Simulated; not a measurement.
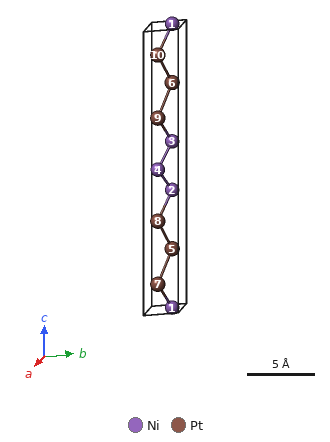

Figure 1. The structure (ball-and-stick view of the cell of the calculation, seen slightly off an axis; atoms are numbered from 1 in the order of the input).

# Run report: Ni2Pt3, single-point calculation (part 1 of 2)

- system: Ni2Pt3 (P-6m2, 10 atoms in the cell)
- method: DFT, PBE, plane waves, PAW, spin-polarised

The structure was made by a generator, so it may or may not be a known phase. Figures and captions count atoms from 1; the log counts them from 0 in places.

Input file:
```yaml
crystal:
  lattice:
    - [2.7187733652, 0.0, 0.0]
    - [-1.3593866826, 2.3545268014, 0.0]
    - [0.0, 0.0, 22.0395345156]
  atoms:
    - { symbol: Ni, position: [0.3333333333, 0.6666666667, 0.0], spin: 0.91 }
    - { symbol: Ni, position: [0.3333333333, 0.6666666667, 0.4144197254], spin: 0.91 }
    - { symbol: Ni, position: [0.3333333333, 0.6666666667, 0.5855802746], spin: 0.91 }
    - { symbol: Ni, position: [0.6666666667, 0.3333333333, 0.5], spin: 0.91 }
    - { symbol: Pt, position: [0.3333333333, 0.6666666667, 0.2072744934], spin: 0.2 }
    - { symbol: Pt, position: [0.3333333333, 0.6666666667, 0.7927255066], spin: 0.2 }
    - { symbol: Pt, position: [0.6666666667, 0.3333333333, 0.0961400287], spin: 0.2 }
    - { symbol: Pt, position: [0.6666666667, 0.3333333333, 0.3183907177], spin: 0.2 }
    - { symbol: Pt, position: [0.6666666667, 0.3333333333, 0.6816092823], spin: 0.2 }
    - { symbol: Pt, position: [0.6666666667, 0.3333333333, 0.9038599713], spin: 0.2 }
basis:
  ecutwfc: "450 eV"
kpoints:
  mp_grid: { grid: [18, 18, 2] }
hamiltonian:
  xc: pbe
scf:
  occupations: { method: gaussian, width: 0.1 }
output:
  forces: true
  eigenvalues: true
  stress: true
magnetization:
  spin_polarized: true
accuracy: medium
```

Hardware: 4 threads of Intel Xeon @ 2.70GHz, 189 GiB of memory available, shared host.

Run as:
```bash
dft run input.yaml --threads 4 --pin off --max-ram 8192MiB --backend cpu --events-out ev --progress --plain --runs-dir out
```

What the program printed:
```
Engine: dft, x86_64-unknown-linux-gnu
Pseudopotentials: kind: paw
Pseudopotential: Ni, paw, valence charge 18, recommended cutoff 420 eV (normal), Ni.paw
Pseudopotential: Pt, paw, valence charge 18, recommended cutoff 420 eV (normal), Pt.paw
Functional definition: PBE
  parameter kappa = 0.804
  parameter beta = 0.06672455060314922
  exchange = pbe_x(kappa = kappa, mu = beta*pi^2/3)
  correlation = pbe_c(beta = beta)
Crystal: 10 atoms, lattice volume = 141.084 Å³
Basis set: ecut = 450 eV, 3077 PW (Γ), exchange–correlation on 40×40×320 points (8 copies of the dense FFT grid, shifted against one another)
Bands: 111, of which v1, the nominal top of the filled ones, is band 90 counted from 1 (89 counted from 0)
Symmetry: 12 space group operations
Space group: P-6m2 (ITA 187), of the structure as read, at distance tolerance 5.2e-5 Å
Magnetic group: BNS 187.209 (UNI 1439), of the structure as read, at distance tolerance 5.2e-5 Å
k-points: 74 of 648 (time reversal used)
Non-local potential: Ni, projectors of the file, l = 0: 3, l = 1: 2, l = 2: 3, l = 3: 1
Non-local potential: Pt, projectors of the file, l = 0: 3, l = 1: 2, l = 2: 2, l = 3: 1
PAW form: soft (Blöchl's): semilocal exchange-correlation on the pseudo side does not see the compensation charge
PAW one-centre angular grid: Ni, 590 points (default); XC on 64 Gauss nodes
PAW one-centre angular grid: Pt, 590 points (default); XC on 64 Gauss nodes
Initial density: superposition of atomic densities (chi_scale 0.1, normalization cell)
Starting moments: Σ|m| = 4.84 μB on 10 of 10 sites
Initial wavefunctions: pseudopotential atomic-orbital guess
Functional: x = pbe(κ = 0.804, μ = 0.2195149727645171), c = pbe(β = 0.06672455060314922)
SCF iter   1: F=—  HF=-98491.853691 eV  |F-HF|=—  |Δ(HF+E_count)|=         —  Δρ=5.19e-2 (↑4.15e-2 ↓5.19e-2)  dr2=6.32e1  dr2_m=3.02e-1  M=4.088 μB ∫|m|=4.221 μB  β_m=0.30  ethr=3.10e-3  ⟨swp⟩=5.1  Hψ=50517  notcnv=0  defer=444
Mixer restart at iter 1: flushing history
preconditioner: auto → Kerker (q_TF=auto, 2.841 Å⁻¹)  [metal: Δε(μ)=0.003 eV  Ē_g=8.691 eV  σ=0.100 eV  W_gap=0.02  n_scr=60 (ndim 8)  ℏωp=31.3 eV  f_vac=0.000  D(μ)=19.46/eV (n_scr^D=286)]
spin=Collinear: Kerker preconditioning applied to the charge; magnetization (m = ρ↑ − ρ↓) channel mixes plain (no charge-response kernel on spin).
SCF iter   2: F=—  HF=-98494.329180 eV  |F-HF|=—  |Δ(HF+E_count)|=    2.48e0  Δρ=4.57e-2 (↑3.01e-2 ↓4.57e-2)  dr2=5.86e1  dr2_m=3.18e-1  M=3.804 μB ∫|m|=3.963 μB  β_m=0.57  ethr=3.10e-3  ⟨swp⟩=2.0  Hψ=19947  notcnv=0  defer=1703
SCF iter   3: F=—  HF=-98496.712797 eV  |F-HF|=—  |Δ(HF+E_count)|=    2.38e0  Δρ=2.63e-2 (↑1.36e-2 ↓2.63e-2)  dr2=8.69e0  dr2_m=1.29e-1  M=3.698 μB ∫|m|=3.964 μB  β_m=0.60  ethr=3.10e-3  ⟨swp⟩=3.2  Hψ=29574  notcnv=0  defer=1703
SCF iter   4: F=—  HF=-98497.104107 eV  |F-HF|=—  |Δ(HF+E_count)|=   3.91e-1  Δρ=3.27e-2 (↑2.22e-2 ↓3.27e-2)  dr2=1.82e1  dr2_m=4.17e-2  M=3.502 μB ∫|m|=3.775 μB  β_m=0.48  ethr=3.10e-3  ⟨swp⟩=2.3  Hψ=32237  notcnv=0  defer=1750
SCF iter   5: F=—  HF=-98496.433908 eV  |F-HF|=—  |Δ(HF+E_count)|=   6.70e-1  Δρ=3.16e-2 (↑8.17e-3 ↓3.16e-2)  dr2=8.83e-1  dr2_m=4.88e-1  M=4.333 μB ∫|m|=4.653 μB  β_m=0.74  ethr=3.10e-3  ⟨swp⟩=2.1  Hψ=21670  notcnv=0  defer=1759
SCF iter   6: F=—  HF=-98496.593856 eV  |F-HF|=—  |Δ(HF+E_count)|=   1.60e-1  Δρ=1.85e-2 (↑4.93e-3 ↓1.85e-2)  dr2=5.17e-1  dr2_m=7.93e-2  M=4.514 μB ∫|m|=4.891 μB  β_m=0.57  ethr=4.91e-4  ⟨swp⟩=2.0  Hψ=23854  notcnv=0  defer=1736
SCF iter   7: F=—  HF=-98496.543493 eV  |F-HF|=—  |Δ(HF+E_count)|=   5.04e-2  Δρ=6.53e-3 (↑2.50e-3 ↓6.53e-3)  dr2=1.33e-1  dr2_m=7.71e-3  M=4.361 μB ∫|m|=4.748 μB  β_m=0.46  ethr=2.87e-4  ⟨swp⟩=2.0  Hψ=31120  notcnv=0  defer=1736
SCF iter   8: F=—  HF=-98496.540414 eV  |F-HF|=—  |Δ(HF+E_count)|=   3.08e-3  Δρ=2.89e-3 (↑1.36e-3 ↓2.89e-3)  dr2=2.68e-2  dr2_m=1.25e-3  M=4.365 μB ∫|m|=4.758 μB  β_m=0.73  ethr=7.41e-5  ⟨swp⟩=1.6  Hψ=19164  notcnv=0  defer=1735
SCF iter   9: F=—  HF=-98496.543452 eV  |F-HF|=—  |Δ(HF+E_count)|=   3.04e-3  Δρ=1.80e-3 (↑6.78e-4 ↓1.80e-3)  dr2=6.81e-3  dr2_m=4.70e-4  M=4.374 μB ∫|m|=4.774 μB  β_m=0.54  ethr=1.49e-5  ⟨swp⟩=2.0  Hψ=20844  notcnv=0  defer=1735
SCF iter  10: F=—  HF=-98496.542749 eV  |F-HF|=—  |Δ(HF+E_count)|=   7.03e-4  Δρ=6.18e-4 (↑1.62e-4 ↓6.18e-4)  dr2=8.20e-4  dr2_m=1.34e-4  M=4.374 μB ∫|m|=4.776 μB  β_m=0.67  ethr=3.78e-6  ⟨swp⟩=2.0  Hψ=20765  notcnv=0  defer=1735
SCF iter  11: F=—  HF=-98496.542812 eV  |F-HF|=—  |Δ(HF+E_count)|=   6.33e-5  Δρ=6.03e-4 (↑9.84e-5 ↓6.03e-4)  dr2=6.75e-4  dr2_m=1.19e-4  M=4.384 μB ∫|m|=4.785 μB  β_m=0.83  ethr=4.56e-7  ⟨swp⟩=1.0  Hψ=16428  notcnv=0  defer=1735
SCF iter  12: F=—  HF=-98496.542847 eV  |F-HF|=—  |Δ(HF+E_count)|=   3.45e-5  Δρ=2.59e-4 (↑7.31e-5 ↓2.59e-4)  dr2=5.16e-4  dr2_m=1.59e-5  M=4.382 μB ∫|m|=4.785 μB  β_m=0.72  ethr=3.75e-7  ⟨swp⟩=1.9  Hψ=18806  notcnv=0  defer=1735
SCF iter  13: F=—  HF=-98496.542841 eV  |F-HF|=—  |Δ(HF+E_count)|=   5.38e-6  Δρ=2.28e-5 (↑1.74e-5 ↓2.28e-5)  dr2=4.50e-6  dr2_m=1.17e-7  M=4.381 μB ∫|m|=4.783 μB  β_m=0.83  ethr=2.87e-7  ⟨swp⟩=1.0  Hψ=16428  notcnv=0  defer=1735
SCF iter  14: F=—  HF=-98496.542842 eV  |F-HF|=—  |Δ(HF+E_count)|=   1.12e-7  Δρ=9.36e-5 (↑6.53e-6 ↓9.36e-5)  dr2=5.93e-5  dr2_m=2.78e-6  M=4.381 μB ∫|m|=4.784 μB  β_m=0.83  ethr=2.50e-9  ⟨swp⟩=2.0  Hψ=21691  notcnv=0  defer=1735
SCF iter  15: F=—  HF=-98496.542842 eV  |F-HF|=—  |Δ(HF+E_count)|=   3.48e-7  Δρ=6.80e-5 (↑1.35e-5 ↓6.80e-5)  dr2=2.28e-5  dr2_m=1.06e-6  M=4.381 μB ∫|m|=4.783 μB  β_m=0.67  ethr=2.50e-9  ⟨swp⟩=2.0  Hψ=19636  notcnv=0  defer=1735
SCF iter  16: F=—  HF=-98496.542841 eV  |F-HF|=—  |Δ(HF+E_count)|=   4.97e-7  Δρ=1.86e-5 (↑6.64e-6 ↓1.86e-5)  dr2=2.19e-6  dr2_m=1.32e-7  M=4.381 μB ∫|m|=4.783 μB  β_m=0.67  ethr=2.50e-9  ⟨swp⟩=2.0  Hψ=27795  notcnv=0  defer=1735
SCF iter  17: F=—  HF=-98496.542841 eV  |F-HF|=—  |Δ(HF+E_count)|=   1.30e-8  Δρ=1.25e-5 (↑3.67e-6 ↓1.25e-5)  dr2=6.46e-7  dr2_m=8.13e-8  M=4.381 μB ∫|m|=4.783 μB  β_m=0.72  ethr=1.22e-9  ⟨swp⟩=1.0  Hψ=16428  notcnv=0  defer=1735
SCF iter  18: F=—  HF=-98496.542841 eV  |F-HF|=—  |Δ(HF+E_count)|=   2.88e-9  Δρ=1.93e-6 (↑9.68e-7 ↓1.93e-6)  dr2=5.93e-9  dr2_m=1.42e-9  M=4.381 μB ∫|m|=4.783 μB  β_m=0.78  ethr=3.59e-10  ⟨swp⟩=1.0  Hψ=16428  notcnv=0  defer=1735
SCF iter  19: F=—  HF=-98496.542841 eV  |F-HF|=—  |Δ(HF+E_count)|=   2.91e-9  Δρ=9.55e-6 (↑1.66e-6 ↓9.55e-6)  dr2=1.77e-7  dr2_m=2.07e-8  M=4.381 μB ∫|m|=4.783 μB  β_m=0.78  ethr=3.30e-12  ⟨swp⟩=2.0  Hψ=29933  notcnv=0  defer=1735
SCF iter  20: F=—  HF=-98496.542841 eV  |F-HF|=—  |Δ(HF+E_count)|=   3.77e-9  Δρ=4.33e-6 (↑5.22e-7 ↓4.33e-6)  dr2=1.49e-7  dr2_m=5.56e-9  M=4.381 μB ∫|m|=4.783 μB  β_m=0.72  ethr=3.30e-12  ⟨swp⟩=2.0  Hψ=28828  notcnv=0  defer=1735
SCF iter  21: F=—  HF=-98496.542841 eV  |F-HF|=—  |Δ(HF+E_count)|=  8.15e-10  Δρ=6.96e-6 (↑6.87e-7 ↓6.96e-6)  dr2=5.36e-7  dr2_m=1.31e-8  M=4.381 μB ∫|m|=4.783 μB  β_m=0.59  ethr=3.30e-12  ⟨swp⟩=1.7  Hψ=17201  notcnv=0  defer=1735
SCF iter  22: F=-98496.542841 eV  HF=-98496.542841 eV  |F-HF|=7.97e-9  |Δ(HF+E_count)|=   1.41e-9  Δρ=1.34e-6 (↑1.53e-7 ↓1.34e-6)  dr2=8.18e-9  dr2_m=4.92e-10  M=4.381 μB ∫|m|=4.783 μB  ethr=3.30e-12  ⟨swp⟩=7.9  Hψ=60318  notcnv=0
SCF 1 converged in 22 iterations: F = -98496.542841 eV  dr2 = 8.18e-9
  greatest PAW one-centre occupation: 1.001 electrons in one spin orbital (limit 2), on the Ni atom at site 0 (counted from 0), in its partial waves of l = 1
```

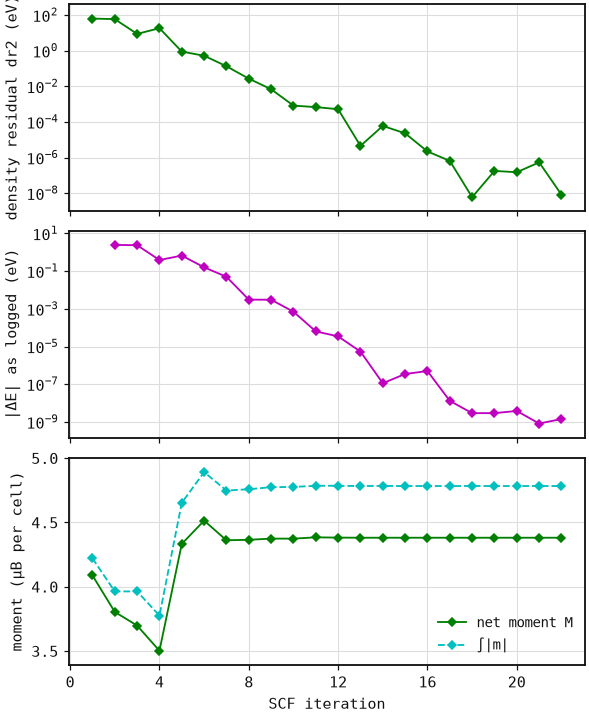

Figure 2. Convergence of the self-consistent field: density residual dr2, size of the energy change and magnetic moment against the SCF iteration. The residual falls unevenly and jumps up by a factor of two or more 4 times on the way down. The net moment goes from 4.1 to 4.4 μB per cell.

```
SCF converged after 22 iterations
Magnetization: 4.3811 μB (92.1906 up, 87.8094 down)
Absolute magnetization: 4.7857 μB (∫|ρ↑−ρ↓|, with the PAW one-centre terms)
Spin contamination: 0.1039 ħ² per cell (⟨S²⟩ above its minimum at these occupations)
Per-site moments (μB) at R_I (Å): [(0.8890188902813492, 1.0877467997848647), (0.8229421153107109, 1.0122206336132353), (0.8229421153107099, 1.0122206336132349), (0.7957217780939253, 1.0122206336132349), (0.15512265091612293, 1.1214940131460225), (0.15512265091612287, 1.1214940131460225), (0.2303990664378183, 1.087746799784865), (0.21974844125180273, 1.0869359407111077), (0.2197484412518032, 1.0869359407111079), (0.2303990664378189, 1.0877467997848647)]
Free energy (F): -98496.542841 eV
Harris-Foulkes:  -98496.542841 eV  (|F-HF|=7.97e-9)
Internal energy: -98496.443949 eV  (E = F + TS)
E sigma→0 (E₀):  -98496.493395 eV
Entropy (-TS):   -0.098893 eV (-9.889 meV/atom)
Fermi energy:    20.364401 eV
--- Per-component energies (eV) ---
  E_band       = -2056.566997
  E_kinetic    = 4948.931665
  E_local      = -26084.037856  (includes V_loc(G=0)·N_el)
  E_nonlocal   = 3750.708979
  E_hartree    = 10712.068151
  E_xc         = -1906.890270
  E_vxc        = -2250.359816  (∫ρ·V_xc dr)
  E_paw        = -63250.445164  (= ΣΔE_a)
  E_vpaw       = -3845.946650  (= ΣTr[D̂ρ^β])
  E_aug_tail   = 0.002302  (compensation charges beyond the density's cutoff)
  E_ewald      = -26666.781755
  E_smearing   = -0.098893  (= −TS)
  E_closure    = 0.000000  (closes the sum)
  Σ components = -98496.542841   (vs F -98496.542841, Δ=0.00e0)
```

The run behind this (10 atoms in its input) took 2.7 min on 4 threads of Intel Xeon at 2.7 GHz. The machine was shared, and the program was a development build.
